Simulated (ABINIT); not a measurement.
**Quasiparticle gap of CdSe (F-43m) in ABINIT**

How does a plane-wave GW calculation on CdSe (F-43m) run from the first input to the gap?

Main program and level: ABINIT 10.8.3; LDA and many-body steps on it, plane waves.

**Experimental background.**

- Gap 1.69 ± 0.02 eV: direct gap from (alpha E)^2 extrapolation; spectroscopic ellipsometry; 300 K; film (fully relaxed MBE film, 304 nm) on GaAs(100) (“Band gap bowing of binary alloys: Experimental results compared to theoretical tight-binding supercell calculations for CdZnSe”, 2010, arxiv:1007.2297).

### Step 1. Starting point

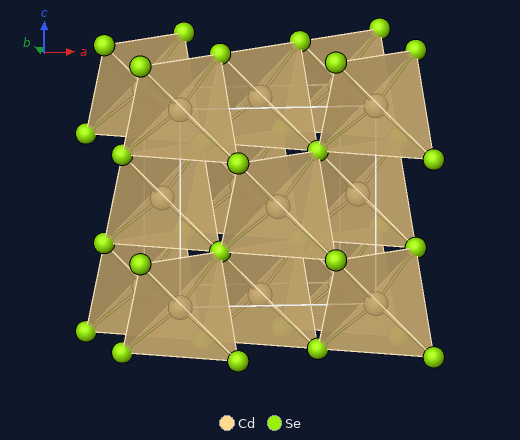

The starting structure, seen slightly off an axis (cadmium orange, selenium green). This picture shows the conventional cell, with its axes. Some periodic images of atoms are drawn too.

The cell and positions are those that the Materials Project relaxed with its own functionals (PBE, PBE+U or r2SCAN), kept fixed.

### Step 2. Ground state

This step: ABINIT 10.8.3; DFT, LDA, plane waves, norm-conserving pseudopotentials.

The ground-state density comes first.

run.abi reads:

```
acell 3*1.0 Angstrom
rprim 
  -0.000000000000 3.070271198600 3.070271198600
  3.070271198600 -0.000000000000 3.070271198600
  3.070271198600 3.070271198600 -0.000000000000
ntypat 2
znucl 48 34
natom 2
typat 1 2
xred 
  0.000000000000 0.000000000000 0.000000000000
  0.750000000000 0.750000000000 0.750000000000
pp_dirpath "pseudos"
pseudos "Cd.upf, Se.upf"
ecut 48
ngkpt 6 6 6
nshiftk 1
shiftk 0 0 0
kptopt 1
chksymbreak 0
nband 27
occopt 1
tolvrs 1e-10
nstep 60
prtwf 0
optforces 0
optstress 0
indata_prefix "in"
outdata_prefix "out"
tmpdata_prefix "tmp"
```

Run with:

```
$ OMP_NUM_THREADS=1 mpirun -n 4 abinit run.abi > log
```

Numbers of over 12 decimals in the logs are rounded to 6 here.

What it wrote:

```text
.Version 10.8.3 of ABINIT. v10.8.2 released Aug 2026.

 Symmetries : space group F-4 3 m (#216); Bravais cF (face-center cubic)
================================================================================
 Values of the parameters that define the memory need of the present run
     intxc =       0    ionmov =       0      iscf =       7    lmnmax =       6
     lnmax =       6     mgfft =      54  mpssoang =       3    mqgrid =    3001
     natom =       2  nloc_mem =       1    nspden =       1   nspinor =       1
    nsppol =       1      nsym =      24    n1xccc =    2501    ntypat =       2
    occopt =       1   xclevel =       1
-    mband =          27        mffmem =           1         mkmem =           4
       mpw =        6233          nfft =      157464          nkpt =          16
================================================================================
  Rough estimation (10% accuracy) of disk space for files :
================================================================================

--------------------------------------------------------------------------------
------------- Echo of variables that govern the present computation ------------
--------------------------------------------------------------------------------
 -outvars: echo values of preprocessed input variables --------
            acell      1.8897261259E+00  1.8897261259E+00  1.8897261259E+00 Bohr

      chksymbreak           0
             ecut      4.80000000E+01 Hartree
-          fftalg         312

              ixc       -1012
              kpt      0.00000000E+00  0.00000000E+00  0.00000000E+00
                       1.66666667E-01  0.00000000E+00  0.00000000E+00
                       3.33333333E-01  0.00000000E+00  0.00000000E+00
                       5.00000000E-01  0.00000000E+00  0.00000000E+00
                       1.66666667E-01  1.66666667E-01  0.00000000E+00
                       3.33333333E-01  1.66666667E-01  0.00000000E+00
                       5.00000000E-01  1.66666667E-01  0.00000000E+00
                      -3.33333333E-01  1.66666667E-01  0.00000000E+00
                      -1.66666667E-01  1.66666667E-01  0.00000000E+00
   [... 5 further rows ...]
                      -3.33333333E-01  3.33333333E-01  1.66666667E-01
                      -3.33333333E-01  5.00000000E-01  1.66666667E-01
         kptrlatt        6    0    0      0    6    0      0    0    6
          kptrlen      4.92313624E+01
P           mkmem           4
            natom           2
            nband          27
            ngfft          54      54      54
             nkpt          16
            nstep          60
             nsym          24
           ntypat           2
              occ      2.000000  2.000000  2.000000  2.000000  2.000000  2.000000
                       2.000000  2.000000  2.000000  2.000000  2.000000  2.000000
                       2.000000  2.000000  2.000000  2.000000  2.000000  2.000000
                       2.000000  2.000000  2.000000  2.000000  0.000000  0.000000
[...]
optforces           0
        optstress           0
            prtwf           0
            rprim     -0.0000000000E+00  3.0702711986E+00  3.0702711986E+00
[...]
spgroup         216

           tolvrs      1.00000000E-10

             xred      0.0000000000E+00  0.0000000000E+00  0.0000000000E+00
[...]
znucl       48.00000   34.00000

================================================================================

 chkinp: Checking input parameters for consistency.

================================================================================
== DATASET  1 ==================================================================
-   mpi_nproc: 4, omp_nthreads: 1 (-1 if OMP is not activated)

--- !DatasetInfo
iteration_state: {dtset: 1, }
dimensions: {natom: 2, nkpt: 16, mband: 27, nsppol: 1, nspinor: 1, nspden: 1, mpw: 6233, }
cutoff_energies: {ecut:  48.0, pawecutdg:  -1.0, }
electrons: {nelect:   4.40000000E+01, charge:   0.00000000E+00, occopt:   1.00000000E+00, tsmear:   1.00000000E-02, }

 Real(R)+Recip(G) space primitive vectors, cartesian coordinates (Bohr,Bohr^-1):
 R(1)=  0.0000000  5.8019717  5.8019717  G(1)= -0.0861776  0.0861776  0.0861776
 R(2)=  5.8019717  0.0000000  5.8019717  G(2)=  0.0861776 -0.0861776  0.0861776
 R(3)=  5.8019717  5.8019717  0.0000000  G(3)=  0.0861776  0.0861776 -0.0861776
 Unit cell volume ucvol=  3.9062210E+02 bohr^3
 Angles (23,13,12)=  6.00000000E+01  6.00000000E+01  6.00000000E+01 degrees

 getcut: wavevector=  0.0000  0.0000  0.0000  ngfft=  54  54  54
         ecut(hartree)=     48.000   => boxcut(ratio)=   2.11089

--- Pseudopotential description ------------------------------------------------
- Cd Generated using ONCVPSP code by D. R. Hamann
- 48.00000  20.00000  180309                  znucl, zion, pspdat
12 -1012 2 -1 1336                            pspcod,pspxc,lmax,lloc,mmax
     nproj     2     2     2
  pspatm : epsatm=   23.37058476
         --- l  ekb(1:nproj) -->
[...]
pspatm: atomic psp has been read  and splines computed

- Se Generated using ONCVPSP code by D. R. Hamann
- 34.00000  24.00000  180309                  znucl, zion, pspdat
12 -1012 2 -1 1198                            pspcod,pspxc,lmax,lloc,mmax
     nproj     2     2     2
  pspatm : epsatm=   25.89836092
         --- l  ekb(1:nproj) -->
[...]
pspatm: atomic psp has been read  and splines computed

   2.16783361E+03                                ecore*ucvol(ha*bohr**3)
--------------------------------------------------------------------------------

_setup2: Arith. and geom. avg. npw (full set) are    6205.468    6205.452

================================================================================

--- !BeginCycle
iteration_state: {dtset: 1, }
solver: {iscf: 7, nstep: 60, nline: 4, wfoptalg: 0, }
tolerances: {tolvrs: 1.00E-10, }

     iter   Etot(hartree)      deltaE(h)  residm     vres2
 ETOT  1  -503.18835058950    -5.032E+02 1.729E+01 1.604E+04
 ETOT  2  -513.87700720450    -1.069E+01 6.681E-01 2.255E+04
 ETOT  3  -516.32572184798    -2.449E+00 6.449E-01 4.431E+03
 ETOT  4  -516.61961907921    -2.939E-01 1.120E-01 1.704E+03
 ETOT  5  -516.68807543667    -6.846E-02 4.479E-03 1.064E+03
 ETOT  6  -516.77621382501    -8.814E-02 1.291E-03 2.447E+02
 ETOT  7  -516.79865277340    -2.244E-02 1.142E-03 3.842E+01
 ETOT  8  -516.80300891242    -4.356E-03 1.733E-04 1.173E-01
 ETOT  9  -516.80286854561     1.404E-04 9.191E-05 1.423E+00
 ETOT 10  -516.80302220374    -1.537E-04 1.034E-04 1.005E-04
 ETOT 11  -516.80302233047    -1.267E-07 9.557E-05 1.432E-06
 ETOT 12  -516.80302233087    -3.990E-10 4.778E-05 2.133E-06
 ETOT 13  -516.80302233104    -1.703E-10 5.958E-05 7.680E-07
 ETOT 14  -516.80302233109    -4.911E-11 1.605E-04 1.315E-08
 ETOT 15  -516.80302233110    -9.891E-12 4.177E-05 3.654E-10
 ETOT 16  -516.80302233112    -2.194E-11 2.713E-05 3.172E-11

 At SCF step   16       vres2   =  3.17E-11 < tolvrs=  1.00E-10 =>converged.

--- !ResultsGS
iteration_state: {dtset: 1, }
comment   : Summary of ground state results
lattice_vectors:
- [ -0.0000000,   5.8019717,   5.8019717, ]
- [  5.8019717,  -0.0000000,   5.8019717, ]
- [  5.8019717,   5.8019717,  -0.0000000, ]
lattice_lengths: [   8.20523,    8.20523,    8.20523, ]
lattice_angles: [ 60.000,  60.000,  60.000, ] # degrees, (23, 13, 12)
lattice_volume:   3.9062210E+02
convergence: {deltae: -2.194E-11, res2:  3.172E-11, residm:  2.713E-05, diffor:  0.000E+00, }
etotal    :  -5.16803022E+02
entropy   :   0.00000000E+00
fermie    :   1.44164891E-01
cartesian_stress_tensor: null
pressure_GPa: null
xred      :
- [  0.0000E+00,   0.0000E+00,   0.0000E+00, Cd]
- [  7.5000E-01,   7.5000E-01,   7.5000E-01, Se]
cartesian_forces: null
force_length_stats: {min: null, max: null, mean: null, }

 Integrated electronic density in atomic spheres:
 ------------------------------------------------
 Atom  Sphere_radius  Integrated_density
    1        2.00000         17.15944506
    2        2.00000         21.23551133
================================================================================

 ----iterations are completed or convergence reached----

 Mean square residual over all n,k,spin=   62.815E-09; max=  27.134E-06
 reduced coordinates (array xred) for    2 atoms
       0.000000000000      0.000000000000      0.000000000000
       0.750000000000      0.750000000000      0.750000000000
 rms dE/dt=  0.0000E+00; max dE/dt=  0.0000E+00; dE/dt below (all hartree)
    1       0.000000000000      0.000000000000      0.000000000000
    2       0.000000000000      0.000000000000      0.000000000000

 cartesian coordinates (angstrom) at end:
    1      0.000000     0.000000     0.000000
    2      4.605407     4.605407     4.605407
 length scales=  1.889726125908  1.889726125908  1.889726125908 bohr
              =  1.000000000000  1.000000000000  1.000000000000 angstroms
 prteigrs : about to open file out_EIG
 Fermi (or HOMO) energy (hartree) =   0.14416   Average Vxc (hartree)=  -0.35539
 Eigenvalues (hartree) for nkpt=  16  k points:
 kpt#   1, nband= 27, wtk=  0.00463, kpt=  0.0000  0.0000  0.0000 (reduced coord)
  -7.42900   -5.22531   -5.22531   -5.22531   -3.58147   -2.15388   -2.15388   -2.15388
  -1.57613   -1.57613   -1.57613   -1.57601   -1.57601   -0.31609   -0.14362   -0.14362
  -0.14362   -0.13077   -0.13077    0.14416    0.14416    0.14416    0.15398    0.35740
   0.35740    0.35740    0.48809
 prteigrs : prtvol=0 or 1, do not print more k-points.

--- !EnergyTerms
iteration_state     : {dtset: 1, }
comment             : Components of total free energy in Hartree
kinetic             :  2.07274024127432E+02
hartree             :  2.11414702450752E+02
xc                  : -5.63801918573624E+01
Ewald energy        : -2.25987138032594E+02
psp_core            :  5.54969520289365E+00
local_psp           : -5.74274650837936E+02
non_local_psp       : -8.43994633843022E+01
total_energy        : -5.16803022331117E+02
total_energy_eV     : -1.40629266537424E+04
band_energy         : -8.35860931620414E+01

== END DATASET(S) ==============================================================
================================================================================

 -outvars: echo values of variables after computation  --------
           etotal     -5.1680302233E+02
            nband          27
             nkpt          16
          spgroup         216
 [... the other variables as echoed above ...]

 Calculation completed.
```

Run time: 46 s. Hardware: 4 MPI ranks of Arm Neoverse V1, shared host; peak memory 0.41 GiB; 3.1 min of CPU time.

This step gave:

```yaml
total_energy: -14062.9267 eV
gap: 0.2672 eV
k_of_the_valence_top: 0, 0, 0
k_of_the_conduction_bottom: 0, 0, 0
least_direct_gap: 0.2672 eV
```

The gap is direct, at Γ.

[end of part 1 of 3]

[Paths, hosts, dates, memory and timing lines, banners, echoed tables and standing remarks are left out of the program output.]

[Logs are printed without paths, hosts, clocks, repeated set-up lines and the standing remarks that a program may print on its own settings, such as how far it seeks lower states.]

[Runs of the session that timed out or met a known fault of the program may be left out.]

[Hosts, paths, dates, database ids (printed as entryN), source tags and the programs' standing remarks are cut or masked in the printed files.]

[G0W0 gaps are taken among the corrected bands and points alone; a level outside them can change the order at an edge.]

[Where the unnamed code stands beside ABINIT at settings called matched, ABINIT's density can come from a denser mesh and the files from another edition; pairs whose starting gaps differed by over 0.03 eV were left out, so agreement reads better than it is.]
